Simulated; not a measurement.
# Ga3Pt2: element swaps in one structure, part 4 of 4

What happens to the structure of Ga3Pt2 under Ga → In, Pt → Pd? Each swap replaces an element on all its sites; cell and atoms are relaxed again.

DFT r2SCAN, scalar-relativistic, plane waves, PAW.

## 7. The relaxation (In3Pd2)

input.yaml

```yaml
crystal:
  lattice:
    - [4.5892171869, 0.0, 0.0]
    - [-2.2946085935, 3.9743786674, 0.0]
    - [0.0, 0.0, 5.5035900076]
  atoms:
    - { symbol: In, position: [0.0, 0.0, 0.0] }
    - { symbol: In, position: [0.3333333333, 0.6666666667, 0.6462089975] }
    - { symbol: In, position: [0.6666666667, 0.3333333333, 0.3537910025] }
    - { symbol: Pd, position: [0.3333333333, 0.6666666667, 0.1491965339] }
    - { symbol: Pd, position: [0.6666666667, 0.3333333333, 0.8508034661] }
basis:
  ecutwfc: 500
kpoints:
  mp_grid: { grid: [12, 12, 8] }
hamiltonian:
  xc: r2scan
scf:
  occupations: { method: gaussian, width: 0.1 }
output:
  forces: true
  stress: true
  eigenvalues: true
relax:
  adjacent_minimum: "off"
  f_tol: 0.01
  max_steps: 60
  cell: { stress_tol: 0.1 }
```

Launch:

```bash
$ dft run input.yaml --threads 1 --pin off --max-ram 2560MiB --backend cpu --events-out ev --progress --plain --runs-dir out
```

Output:

```text
Warning: RAYON_NUM_THREADS=1 ignored (pool sized by the plan → 1); use --threads N
[... 10 set-up lines as earlier in the session ...]
Crystal: 5 atoms, lattice volume = 100.382 Å³
Basis set: ecut = 500 eV, 2547 PW (Γ), exchange–correlation on 144×144×180 points (64 copies of the dense FFT grid, shifted against one another)
Bands: 45, of which v1, the nominal top of the filled ones, is band 38 counted from 1 (37 counted from 0)
[... 2 set-up lines as earlier in the session ...]
k-points: 131 of 1152
[... 10 set-up lines as earlier in the session ...]
SCF iter   1: F=—  HF=-30809.714676 eV  |F-HF|=—  |Δ(HF+E_count)|=         —  Δρ=1.08e-2  dr2=8.39e-2  dr2_τ=2.78e-2  ethr=1.77e-3  ⟨swp⟩=6.2  Hψ=22543  notcnv=0  defer=10
preconditioner: auto → LDOS  [metal: Δε(μ)=0.019 eV  Ē_g=13.900 eV  σ=0.100 eV  W_gap=0.11  n_scr=22 (ndim 8)  ℏωp=28.5 eV  f_vac=0.029  D(μ)=1.36/eV (n_scr^D=2)  β→1.0]
SCF iter   2: F=—  HF=-30809.749703 eV  |F-HF|=—  |Δ(HF+E_count)|=   3.50e-2  Δρ=6.95e-3  dr2=4.39e-2  dr2_τ=3.43e-3  ethr=1.12e-4  ⟨swp⟩=2.0  Hψ=11485  notcnv=0  defer=305
SCF iter   3: F=—  HF=-30809.736515 eV  |F-HF|=—  |Δ(HF+E_count)|=   1.32e-2  Δρ=1.36e-3  dr2=1.85e-3  dr2_τ=1.74e-4  ethr=5.86e-5  ⟨swp⟩=2.0  Hψ=9957  notcnv=0  defer=305
SCF iter   4: F=—  HF=-30809.736334 eV  |F-HF|=—  |Δ(HF+E_count)|=   1.81e-4  Δρ=3.50e-4  dr2=9.19e-5  dr2_τ=9.85e-6  ethr=2.46e-6  ⟨swp⟩=2.0  Hψ=7215  notcnv=0  defer=305
SCF iter   5: F=—  HF=-30809.736340 eV  |F-HF|=—  |Δ(HF+E_count)|=   6.28e-6  Δρ=9.83e-5  dr2=1.04e-5  dr2_τ=1.14e-6  ethr=1.22e-7  ⟨swp⟩=2.0  Hψ=9441  notcnv=0  defer=305
SCF iter   6: F=—  HF=-30809.736340 eV  |F-HF|=—  |Δ(HF+E_count)|=   6.14e-7  Δρ=3.35e-5  dr2=1.22e-6  dr2_τ=6.92e-8  ethr=1.38e-8  ⟨swp⟩=2.0  Hψ=9417  notcnv=0  defer=305
SCF iter   7: F=-30809.736341 eV  HF=-30809.736341 eV  |F-HF|=5.63e-8  |Δ(HF+E_count)|=   9.65e-8  Δρ=7.54e-6  dr2=4.92e-8  dr2_τ=3.34e-9  ethr=1.33e-10  ⟨swp⟩=8.2  Hψ=27636  notcnv=0
SCF 1 converged in 7 iterations: F = -30809.736341 eV  dr2 = 4.92e-8
relax step   1: F+E_penalty+E_count = -30809.73634064 eV  Δ(F+E_penalty+E_count) = +0.000e0 eV  max|allowed force component| = 5.788e-2 eV/Å  Δτ_max = 0.0000 Å  P = -0.472 GPa  Ω = 100.382 Å³  (7 SCF iters, dr2 threshold 1.00e-7 eV, accepted)
Crystal: 5 atoms, lattice volume = 98.994 Å³
Basis set: ecut = 500 eV, 2523 PW (Γ), exchange–correlation on 144×144×180 points (64 copies of the dense FFT grid, shifted against one another)
[... 2 set-up lines as earlier in the session ...]
iter 1 solved again at ethr=2.17e-5 eV; its pass at ethr=3.10e-3 eV (dr2=1.63e-2 eV) is discarded
SCF iter   1: F=—  HF=-30809.670509 eV  |F-HF|=—  |Δ(HF+E_count)|=         —  Δρ=3.39e-3  dr2=1.64e-2  dr2_τ=5.87e-2  ethr=2.17e-5  ⟨swp⟩=1.1  Hψ=29095  notcnv=0
preconditioner: auto → LDOS  [metal: Δε(μ)=0.035 eV  Ē_g=13.906 eV  σ=0.100 eV  W_gap=0.19  n_scr=22 (ndim 8)  ℏωp=28.7 eV  f_vac=0.028  D(μ)=1.36/eV (n_scr^D=2)  β→1.0]
SCF iter   2: F=—  HF=-30809.744328 eV  |F-HF|=—  |Δ(HF+E_count)|=   7.38e-2  Δρ=4.10e-3  dr2=2.19e-2  dr2_τ=1.73e-3  ethr=2.17e-5  ⟨swp⟩=2.0  Hψ=11558  notcnv=0
SCF iter   3: F=—  HF=-30809.739879 eV  |F-HF|=—  |Δ(HF+E_count)|=   4.45e-3  Δρ=1.19e-3  dr2=1.51e-3  dr2_τ=3.32e-5  ethr=2.17e-5  ⟨swp⟩=2.5  Hψ=9237  notcnv=0
SCF iter   4: F=—  HF=-30809.739757 eV  |F-HF|=—  |Δ(HF+E_count)|=   1.22e-4  Δρ=1.94e-4  dr2=5.62e-5  dr2_τ=6.53e-6  ethr=2.01e-6  ⟨swp⟩=2.0  Hψ=9633  notcnv=0
SCF iter   5: F=—  HF=-30809.739747 eV  |F-HF|=—  |Δ(HF+E_count)|=   1.02e-5  Δρ=8.65e-5  dr2=6.88e-6  dr2_τ=1.18e-6  ethr=7.49e-8  ⟨swp⟩=2.0  Hψ=10427  notcnv=0
SCF iter   6: F=-30809.739745 eV  HF=-30809.739745 eV  |F-HF|=2.35e-7  |Δ(HF+E_count)|=   1.58e-6  Δρ=2.37e-5  dr2=4.65e-7  dr2_τ=5.00e-8  ethr=6.67e-10  ⟨swp⟩=4.8  Hψ=27850  notcnv=0
SCF 2 converged in 6 iterations: F = -30809.739745 eV  dr2 = 4.65e-7
relax step   2: F+E_penalty+E_count = -30809.73974520 eV  Δ(F+E_penalty+E_count) = -3.405e-3 eV  max|allowed force component| = 8.601e-2 eV/Å  Δτ_max = 0.0205 Å  P = +0.830 GPa  Ω = 98.994 Å³  energy of the carried Pulay correction = +8.868e-4 eV  (6 SCF iters, dr2 threshold 5.00e-7 eV, accepted)
Crystal: 5 atoms, lattice volume = 99.834 Å³
iter 1 solved again at ethr=8.88e-6 eV; its pass at ethr=3.10e-3 eV (dr2=6.66e-3 eV) is discarded
SCF iter   1: F=—  HF=-30809.716206 eV  |F-HF|=—  |Δ(HF+E_count)|=         —  Δρ=2.19e-3  dr2=6.80e-3  dr2_τ=3.00e-2  ethr=8.88e-6  ⟨swp⟩=1.2  Hψ=26119  notcnv=0
preconditioner: auto → LDOS  [metal: Δε(μ)=0.030 eV  Ē_g=13.858 eV  σ=0.100 eV  W_gap=0.17  n_scr=22 (ndim 8)  ℏωp=28.5 eV  f_vac=0.029  D(μ)=1.31/eV (n_scr^D=2)  β→1.0]
SCF iter   2: F=—  HF=-30809.746279 eV  |F-HF|=—  |Δ(HF+E_count)|=   3.01e-2  Δρ=2.98e-3  dr2=1.11e-2  dr2_τ=8.82e-4  ethr=8.88e-6  ⟨swp⟩=2.0  Hψ=11566  notcnv=0
SCF iter   3: F=—  HF=-30809.744043 eV  |F-HF|=—  |Δ(HF+E_count)|=   2.24e-3  Δρ=1.03e-3  dr2=1.08e-3  dr2_τ=2.15e-5  ethr=8.88e-6  ⟨swp⟩=2.3  Hψ=9056  notcnv=0
SCF iter   4: F=—  HF=-30809.743913 eV  |F-HF|=—  |Δ(HF+E_count)|=   1.31e-4  Δρ=2.73e-4  dr2=1.11e-4  dr2_τ=5.73e-6  ethr=1.43e-6  ⟨swp⟩=2.0  Hψ=9745  notcnv=0
SCF iter   5: F=—  HF=-30809.743883 eV  |F-HF|=—  |Δ(HF+E_count)|=   2.93e-5  Δρ=5.54e-5  dr2=1.61e-6  dr2_τ=4.35e-7  ethr=1.48e-7  ⟨swp⟩=2.0  Hψ=7856  notcnv=0
SCF iter   6: F=-30809.743883 eV  HF=-30809.743883 eV  |F-HF|=2.08e-7  |Δ(HF+E_count)|=   1.56e-7  Δρ=2.00e-5  dr2=3.68e-7  dr2_τ=2.68e-8  ethr=6.67e-10  ⟨swp⟩=6.5  Hψ=25595  notcnv=0
SCF 3 converged in 6 iterations: F = -30809.743883 eV  dr2 = 3.68e-7
relax step   3: F+E_penalty+E_count = -30809.74388289 eV  Δ(F+E_penalty+E_count) = -4.138e-3 eV  max|allowed force component| = 9.264e-3 eV/Å  Δτ_max = 0.0132 Å  P = -0.049 GPa  Ω = 99.834 Å³  energy of the carried Pulay correction = +3.484e-4 eV  (6 SCF iters, dr2 threshold 5.00e-7 eV, accepted)
[... 1 set-up line as earlier in the session ...]
iter 1 solved again at ethr=9.11e-9 eV; its pass at ethr=3.10e-3 eV (dr2=6.84e-6 eV) is discarded
SCF iter   1: F=—  HF=-30809.743543 eV  |F-HF|=—  |Δ(HF+E_count)|=         —  Δρ=4.21e-5  dr2=5.50e-7  dr2_τ=1.24e-6  ethr=9.11e-9  ⟨swp⟩=4.0  Hψ=41192  notcnv=0
preconditioner: auto → LDOS  [metal: Δε(μ)=0.035 eV  Ē_g=13.857 eV  σ=0.100 eV  W_gap=0.19  n_scr=22 (ndim 8)  ℏωp=28.5 eV  f_vac=0.029  D(μ)=1.33/eV (n_scr^D=2)  β→1.0]
SCF iter   2: F=—  HF=-30809.743544 eV  |F-HF|=—  |Δ(HF+E_count)|=   1.44e-6  Δρ=2.52e-5  dr2=6.12e-7  dr2_τ=5.44e-8  ethr=7.33e-10  ⟨swp⟩=2.0  Hψ=10796  notcnv=0
SCF iter   3: F=—  HF=-30809.743544 eV  |F-HF|=—  |Δ(HF+E_count)|=   1.36e-7  Δρ=6.85e-6  dr2=4.75e-8  dr2_τ=4.65e-9  ethr=7.33e-10  ⟨swp⟩=2.0  Hψ=10530  notcnv=0
SCF iter   4: F=—  HF=-30809.743544 eV  |F-HF|=—  |Δ(HF+E_count)|=   1.05e-8  Δρ=9.47e-7  dr2=8.86e-10  dr2_τ=6.94e-11  ethr=6.33e-11  ⟨swp⟩=2.2  Hψ=8255  notcnv=0
SCF iter   5: F=-30809.743544 eV  HF=-30809.743544 eV  |F-HF|=3.64e-11  |Δ(HF+E_count)|=  8.73e-11  Δρ=2.38e-7  dr2=8.42e-11  dr2_τ=8.69e-12  ethr=1.00e-12  ⟨swp⟩=6.4  Hψ=22588  notcnv=0
SCF 4 converged in 5 iterations: F = -30809.743544 eV  dr2 = 8.42e-11
relax step   4: F+E_penalty+E_count = -30809.74354401 eV  Δ(F+E_penalty+E_count) = +3.389e-4 eV  max|allowed force component| = 1.003e-2 eV/Å  Δτ_max = 0.0000 Å  P = -0.052 GPa  Ω = 99.834 Å³  stress off target by 6.49e-2 GPa  SCF on the basis re-selected at this cell (its energy is not comparable with the rows above)  (5 SCF iters)
basis re-selected at this cell: Δ(F+E_penalty+E_count) = +3.389e-4 eV, ΔP = -0.003 GPa vs the last step (what re-selecting the basis moved, of the pressure what is left beyond the Pulay correction that the steps carried, after the strain that the cell walked since its last selection, with what the two solves' SCF thresholds leave and, on support functions, any second-order correction that the steps lacked; it is no measure of the basis error at this ecutwfc). This SCF's stress stands 6.49e-2 GPa from its target on what of the cell is left free (relax.cell.stress_tol is 1.00e-1 GPa) and its largest allowed force component is 1.00e-2 eV/Å (relax.f_tol is 1.00e-2 eV/Å): not within both, so this SCF does not close the relaxation
iter 1 solved again at ethr=2.47e-8 eV; its pass at ethr=3.10e-3 eV (dr2=1.86e-5 eV) is discarded
SCF iter   1: F=—  HF=-30809.743284 eV  |F-HF|=—  |Δ(HF+E_count)|=         —  Δρ=1.50e-4  dr2=1.82e-5  dr2_τ=4.00e-4  ethr=2.47e-8  ⟨swp⟩=2.0  Hψ=22610  notcnv=0
preconditioner: auto → LDOS  [metal: Δε(μ)=0.033 eV  Ē_g=13.857 eV  σ=0.100 eV  W_gap=0.18  n_scr=22 (ndim 8)  ℏωp=28.5 eV  f_vac=0.029  D(μ)=1.32/eV (n_scr^D=2)  β→1.0]
SCF iter   2: F=—  HF=-30809.743573 eV  |F-HF|=—  |Δ(HF+E_count)|=   2.89e-4  Δρ=1.83e-4  dr2=2.72e-5  dr2_τ=2.77e-6  ethr=2.43e-8  ⟨swp⟩=2.1  Hψ=10834  notcnv=0
SCF iter   3: F=—  HF=-30809.743563 eV  |F-HF|=—  |Δ(HF+E_count)|=   9.73e-6  Δρ=5.32e-5  dr2=1.59e-6  dr2_τ=4.77e-8  ethr=2.43e-8  ⟨swp⟩=2.0  Hψ=9755  notcnv=0
SCF iter   4: F=—  HF=-30809.743562 eV  |F-HF|=—  |Δ(HF+E_count)|=   4.06e-7  Δρ=1.72e-5  dr2=1.60e-7  dr2_τ=2.30e-8  ethr=2.12e-9  ⟨swp⟩=2.0  Hψ=7779  notcnv=0
SCF iter   5: F=—  HF=-30809.743563 eV  |F-HF|=—  |Δ(HF+E_count)|=   3.71e-8  Δρ=4.27e-6  dr2=1.30e-8  dr2_τ=2.52e-9  ethr=2.13e-10  ⟨swp⟩=2.0  Hψ=10532  notcnv=0
SCF iter   6: F=-30809.743563 eV  HF=-30809.743563 eV  |F-HF|=6.44e-10  |Δ(HF+E_count)|=   4.86e-9  Δρ=1.45e-6  dr2=1.56e-9  dr2_τ=7.84e-11  ethr=8.38e-12  ⟨swp⟩=4.3  Hψ=19568  notcnv=0
SCF 5 converged in 6 iterations: F = -30809.743563 eV  dr2 = 1.56e-9
relax step   5: F+E_penalty+E_count = -30809.74356252 eV  Δ(F+E_penalty+E_count) = -1.851e-5 eV  max|allowed force component| = 3.797e-3 eV/Å  Δτ_max = 0.0013 Å  P = -0.053 GPa  Ω = 99.834 Å³  (6 SCF iters, dr2 threshold 6.29e-9 eV, accepted)
iter 1 solved again at ethr=8.68e-9 eV; its pass at ethr=3.10e-3 eV (dr2=6.51e-6 eV) is discarded
SCF iter   1: F=—  HF=-30809.743563 eV  |F-HF|=—  |Δ(HF+E_count)|=         —  Δρ=1.47e-6  dr2=1.61e-9  dr2_τ=8.09e-11  ethr=8.68e-9  ⟨swp⟩=4.0  Hψ=41243  notcnv=0
preconditioner: auto → LDOS  [metal: Δε(μ)=0.035 eV  Ē_g=13.857 eV  σ=0.100 eV  W_gap=0.19  n_scr=22 (ndim 8)  ℏωp=28.5 eV  f_vac=0.029  D(μ)=1.32/eV (n_scr^D=2)  β→1.0]
SCF iter   2: F=—  HF=-30809.743563 eV  |F-HF|=—  |Δ(HF+E_count)|=  7.39e-10  Δρ=9.41e-7  dr2=8.83e-10  dr2_τ=8.37e-11  ethr=2.14e-12  ⟨swp⟩=3.1  Hψ=14224  notcnv=0
SCF iter   3: F=-30809.743563 eV  HF=-30809.743563 eV  |F-HF|=4.37e-11  |Δ(HF+E_count)|=  2.62e-10  Δρ=2.03e-7  dr2=3.99e-11  dr2_τ=6.00e-12  ethr=1.00e-12  ⟨swp⟩=5.0  Hψ=27110  notcnv=0
SCF 6 converged in 3 iterations: F = -30809.743563 eV  dr2 = 3.99e-11
relax step   6: F+E_penalty+E_count = -30809.74356252 eV  Δ(F+E_penalty+E_count) = -4.256e-10 eV  max|allowed force component| = 3.864e-3 eV/Å  Δτ_max = 0.0000 Å  P = -0.053 GPa  Ω = 99.834 Å³  stress off target by 7.14e-2 GPa  SCF on the basis re-selected at this cell (its energy is not comparable with the rows above)  (3 SCF iters)
basis re-selected at this cell: Δ(F+E_penalty+E_count) = -4.256e-10 eV, ΔP = +0.000 GPa vs the last step (what re-selecting the basis moved, of the pressure what is left beyond the Pulay correction that the steps carried, after the strain that the cell walked since its last selection, with what the two solves' SCF thresholds leave and, on support functions, any second-order correction that the steps lacked; it is no measure of the basis error at this ecutwfc). This SCF's stress stands 7.14e-2 GPa from its target on what of the cell is left free (relax.cell.stress_tol is 1.00e-1 GPa) and its largest allowed force component is 3.86e-3 eV/Å (relax.f_tol is 1.00e-2 eV/Å): within both
SCF converged after 3 iterations
Free energy (F): -30809.743563 eV
Harris-Foulkes:  -30809.743563 eV  (|F-HF|=4.37e-11)
Internal energy: -30809.736954 eV  (E = F + TS)
E sigma→0 (E₀):  -30809.740258 eV
Entropy (-TS):   -0.006609 eV (-1.322 meV/atom)
Fermi energy:    14.150455 eV
--- Per-component energies (eV) ---
  E_band       = -479.775188
  E_kinetic    = 1763.608448
  E_local      = -8044.837205  (includes V_loc(G=0)·N_el)
  E_nonlocal   = 1537.306350
  E_hartree    = 3316.492096
  E_xc         = -925.112485
  E_vxc        = -789.173093  (∫ρ·V_xc dr)
  E_paw        = -20099.403040  (= ΣΔE_a)
  E_vpaw       = -1637.085028  (= ΣTr[D̂ρ^β])
  E_aug_tail   = 0.000238  (compensation charges beyond the density's cutoff)
  E_vtau       = 57.421444  (kinetic-family band-sum trace: ∫τ·v_τ [+ j·A + Jᵃ·Aᵃ] dr)
  E_ewald      = -8359.783820
  E_core_change = 1.992464  (= ΣΔE_core)
  E_smearing   = -0.006609  (= −TS)
  E_closure    = 0.000000  (closes the sum)
  Σ components = -30809.743563   (vs F -30809.743563, Δ=0.00e0)
--- Forces (eV/Å), atoms counted from 1 ---
  atom   1  In    -0.00000000     0.00000000     0.00000000
  atom   2  In     0.00000000     0.00000000    -0.00131774
  atom   3  In    -0.00000000    -0.00000000     0.00131774
  atom   4  Pd    -0.00000000    -0.00000000     0.00386359
  atom   5  Pd     0.00000000     0.00000000    -0.00386359
  max |Σ_I F_I| component: 4.63e-18 eV/Å
--- Stress (GPa, compression-positive) ---
       -0.071374      -0.000000      -0.000000
       -0.000000      -0.071374      -0.000000
       -0.000000      -0.000000      -0.017083
  P = ⅓ Tr σ = -0.0533 GPa (-0.533 kbar)
--- Band table (eV; the first three rows and the last of 131) ---
  k-point 0: bands = ["-73.0192", "-73.0139", "-37.9529", "-37.9396", "-37.9396", "-37.9326", "-37.9121", "-37.9121", "-1.3935", "-1.3935", "-1.1851", "-1.1623", "-1.1460", "-1.1460", "-1.1336", "-1.1336", "-0.9599", "-0.9599", "-0.8877", "-0.8459", "-0.8459", "-0.7859", "-0.7859", "4.0622", "8.1309", "8.5987", "9.5701", "9.5701", "10.2889", "10.2889", "10.9976", "10.9976", "11.5852", "11.5852", "12.5008", "12.6047", "15.8113", "15.8113", "16.9168", "17.0248", "17.7098", "17.7098", "19.6388", "19.7033", "19.7033"]
  k-point 1: bands = ["-73.0192", "-73.0139", "-37.9529", "-37.9396", "-37.9396", "-37.9327", "-37.9121", "-37.9121", "-1.3822", "-1.3822", "-1.2019", "-1.1721", "-1.1721", "-1.1321", "-1.1037", "-1.1037", "-0.9934", "-0.9934", "-0.8875", "-0.8569", "-0.8569", "-0.7545", "-0.7545", "4.1487", "7.6809", "8.8848", "9.5381", "9.5381", "10.2683", "10.2683", "11.0368", "11.0368", "11.5833", "11.5833", "11.7886", "13.5565", "15.9191", "15.9191", "16.6152", "17.3206", "17.7619", "17.7619", "19.4399", "19.5439", "19.5439"]
  k-point 2: bands = ["-73.0192", "-73.0139", "-37.9530", "-37.9396", "-37.9396", "-37.9330", "-37.9121", "-37.9121", "-1.3491", "-1.3491", "-1.2150", "-1.1967", "-1.1967", "-1.0850", "-1.0692", "-1.0692", "-1.0655", "-1.0655", "-0.8887", "-0.8703", "-0.8703", "-0.7075", "-0.7075", "4.4058", "6.9564", "9.1758", "9.4659", "9.4659", "10.2192", "10.2192", "11.1368", "11.1368", "11.2928", "11.5675", "11.5675", "14.5982", "16.2178", "16.2178", "16.4187", "17.6770", "17.9146", "17.9146", "18.9898", "19.1490", "19.1490"]
  k-point 130: bands = ["-73.0165", "-73.0165", "-37.9526", "-37.9526", "-37.9442", "-37.9166", "-37.9166", "-37.9082", "-1.2186", "-1.1981", "-1.1981", "-1.1482", "-1.1482", "-1.1324", "-1.0582", "-1.0582", "-1.0501", "-0.9508", "-0.9449", "-0.9449", "-0.9049", "-0.9049", "-0.8197", "7.6872", "8.1525", "8.1525", "9.1711", "9.1711", "9.6107", "10.3435", "10.3435", "10.3531", "11.1207", "11.4282", "11.4282", "11.8925", "12.0955", "12.0955", "13.7558", "19.9455", "20.4537", "20.4537", "21.4906", "21.4906", "21.5199"]
--- Relaxed structure (4 steps of the walk, 4 accepted, 2 SCFs on fresh bases) ---
  F+E_penalty+E_count = -30809.74356252 eV   max|allowed force component| = 3.864e-3 eV/Å   (the final SCF, on the basis selected at the relaxed cell)
  cell:  # Å, volume = 99.8341 Å³
    - [4.559594883718252, 2.8681186104778304e-11, 3.106152237907132e-19]
    - [-2.2797974418839644, 3.9487250002512195, -1.5530761189535271e-19]
    - [3.7250336434933025e-19, 2.34608233860068e-30, 5.544925767154922]
  atoms:
    - { symbol: In, position: [4.81468642785989e-35, 2.3583205947778425e-34, -1.181994484678159e-19] }
    - { symbol: In, position: [0.33333333333333326, 0.6666666666666665, 0.6450450923791095] }
    - { symbol: In, position: [0.6666666666666666, 0.33333333333333326, 0.35495490762089066] }
    - { symbol: Pd, position: [0.33333333333333326, 0.6666666666666665, 0.14964208426575437] }
    - { symbol: Pd, position: [0.6666666666666666, 0.33333333333333326, 0.8503579157342457] }
```

It took 8.9 min on 1 thread of Arm Neoverse V1, shared host; peak memory 0.97 GiB.

Step by step:

| step | E - E(step 1) (eV/cell) | largest force component (eV/Å) | pressure (GPa) | volume (Å³) |
| --- | --- | --- | --- | --- |
| 1 | 0.0000 | 0.0579 | -0.47 | 100.38 |
| 2 | -0.0034 | 0.0860 | 0.83 | 98.99 |
| 3 | -0.0075 | 0.0093 | -0.05 | 99.83 |
| 4 | -0.0072 | 0.0100 | -0.05 | 99.83 |
| 5 | -0.0072 | 0.0038 | -0.05 | 99.83 |
| 6 | -0.0072 | 0.0039 | -0.05 | 99.83 |

Step 1 is the start. Steps 4, 6 each repeat the geometry before them on a plane-wave basis chosen anew, so the energy can jump there without any move.

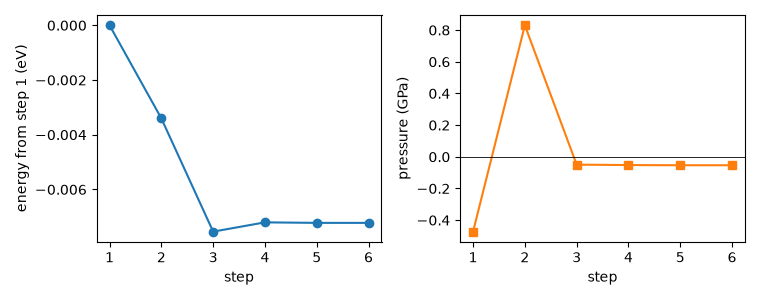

Energy and pressure along the relaxation.

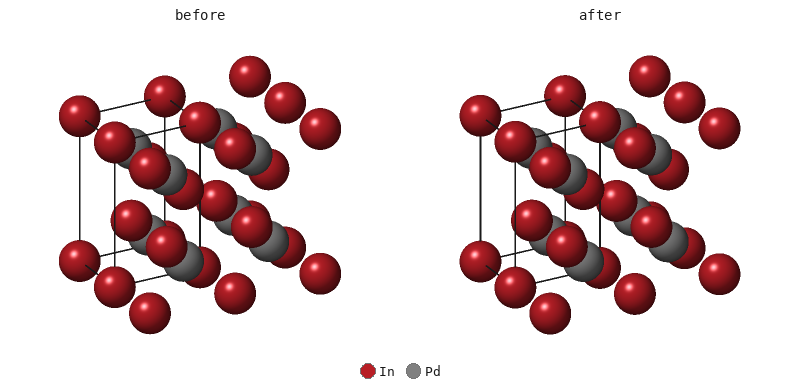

The structure before (left) and after (right) the relaxation, drawn at the same scale. The change is too small to see at this scale.

|  | before | after | change |
| --- | --- | --- | --- |
| a (Å) | 4.589 | 4.560 | -0.6 % |
| b (Å) | 4.589 | 4.560 | -0.6 % |
| c (Å) | 5.504 | 5.545 | +0.8 % |
| volume (Å³/atom) | 20.08 | 19.97 | -0.5 % |
| shortest distance (Å) | 2.735 | 2.747 | +0.4 % |
| space group (0.01 Å) | P-3m1 | P-3m1 | same |

The run keeps the 12 symmetry operations of the start, so it could not have lowered the symmetry.

## 8. The crystals compared

Lengths are those of the vectors of the cell that was run:

```tsv
swap	formula	volume (Å³/atom)	a (Å)	b (Å)	c (Å)	gap (eV)	space group	ΔH_f (eV/atom)
none	Ga3Pt2	16.36	4.238	4.238	5.260	metal	P-3m1 (164)	-0.641
Ga → In, Pt → Pd	In3Pd2	19.97	4.560	4.560	5.545	metal	P-3m1 (164)	-0.557
```

Lengths are those of the computed cell. ΔH_f is taken against the elements in their standard states, computed with the same functional; temperature and zero-point motion are left out.

## 9. Summary of results

The summary covers parts 1 to 4. Changes of volume or cell count from the first structure of part 1.

| quantity | value |
| --- | --- |
| relaxed cell | a = 4.238 Å, b = 4.238 Å, c = 5.260 Å, α = 90.00°, β = 90.00°, γ = 120.00° |
| space group (0.01 Å) | P-3m1 (No. 164) |
| volume | 16.36 Å³/atom |
| formation energy (elements from runs with the same settings, not shown) | -0.64 eV/atom |
| Ga → In, Pt → Pd (In3Pd2) | 19.97 Å³/atom, gap none (metal), ΔH_f -0.56 eV/atom |

Relaxation raised the volume by 2.6 %. The volume per atom moves by +22.0 % with Ga → In, Pt → Pd. Both are metals at this level. Ga3Pt2 has the lowest formation energy in this structure (-0.64 eV/atom). A negative value alone does not show stability: other structures and competing compounds were not computed. The runs treat Pt without spin-orbit coupling.
